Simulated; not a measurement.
SiH$_{2}$Cl$_{2}$: single-point calculation

- system: SiH$_{2}$Cl$_{2}$
- method: RHF-CCSD(T), frozen core/def2-TZVPP

The geometry comes from this level: PBE0-D4/def2-TZVP.

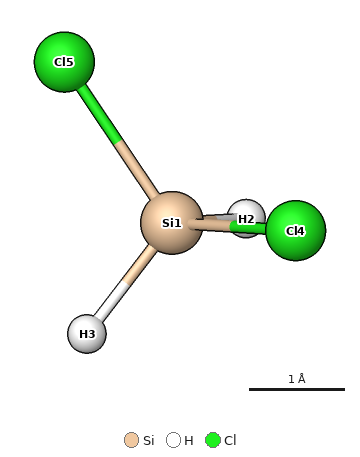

**Figure 1.** The input geometry (ball-and-stick view, seen at a tilt; atoms are numbered from 1 in the order of the input).

## The input
```yaml
crystal:
  periodic: [false, false, false]
  atoms:
    - {symbol: Si, position_ang: [-0.893489, 0.069475, -0.445706]}
    - {symbol: H, position_ang: [-0.430448, -1.330168, -0.504874]}
    - {symbol: H, position_ang: [-1.894536, 0.383980, -1.482963]}
    - {symbol: Cl, position_ang: [-1.733485, 0.396507, 1.384658]}
    - {symbol: Cl, position_ang: [0.716392, 1.295320, -0.707234]}
basis:
  gaussian: {orbitals: def2-TZVPP}
correlation: {method: ccsd_t}
```

Run on 4 CPU threads, shared host.

## The program's output
```
Functional definition: HF
  name "HF"
  cite "Fock, Z. Phys. 61, 126 (1930) doi:10.1007/BF01340294"
  parent pbe
  exchange = exact_x
  correlation = 0
895 factors; integrals over basis functions are off by at most 7.4e-4 eV
mean field evaluation 1: about -32903.8262 eV, gradient 1.6e1 eV
mean field evaluation 2: about -32904.0198 eV, gradient 1.7e1 eV
mean field evaluation 4: about -32905.0277 eV, gradient 2.0e0 eV
mean field evaluation 8: about -32905.0494 eV, gradient 1.0e-1 eV
mean field evaluation 16: about -32904.6181 eV, gradient 7.7e0 eV
mean field -32905.04945615 eV, -1209.2382636699 hartree, gradient 3.6e-6 eV, S^2 0.000000; 0 other end points of the search recorded, 0 dependent functions left out
15 core orbitals not correlated: weight in the atoms' cores, before any rotation towards them, 1.000 or more for the frozen orbitals, at most 0.000 for the correlated occupied ones
reference -32905.04945615 eV, -1209.2382636699 hartree; 10, 10 occupied and 129, 129 virtual orbitals, 895 factors
second order -13.60627976 eV of doubles, -0.00000000 eV of singles
cycle   1  -14.47394653 eV  change   -8.7e-1 eV  update   7.1e-2
cycle   2  -14.81042541 eV  change   -3.4e-1 eV  update   2.0e-2
cycle   3  -14.85352761 eV  change   -4.3e-2 eV  update   8.0e-3
cycle   4  -14.84782349 eV  change    5.7e-3 eV  update   1.9e-3
cycle   5  -14.84738823 eV  change    4.4e-4 eV  update   6.0e-4
cycle   6  -14.84733846 eV  change    5.0e-5 eV  update   1.7e-4
cycle   7  -14.84730697 eV  change    3.1e-5 eV  update   5.3e-5
cycle   8  -14.84732027 eV  change   -1.3e-5 eV  update   1.6e-5
perturbative correction -0.59987307 eV, -0.0220449286 hartree
Total energy: -32920.49664948 eV, -1209.8059375545 hartree
```

## Summary

```csv
quantity,value
outcome,converged
total energy,−32920.4966 eV
mean-field energy,−32905.0495 eV
CCSD correlation,−14.8473 eV
(T) correction,−0.5999 eV
T1 diagnostic,0.008
SCF solution under orbital rotations,stable
wall time,6 s (CPU time 21 s)
peak memory,0.93 GiB
```
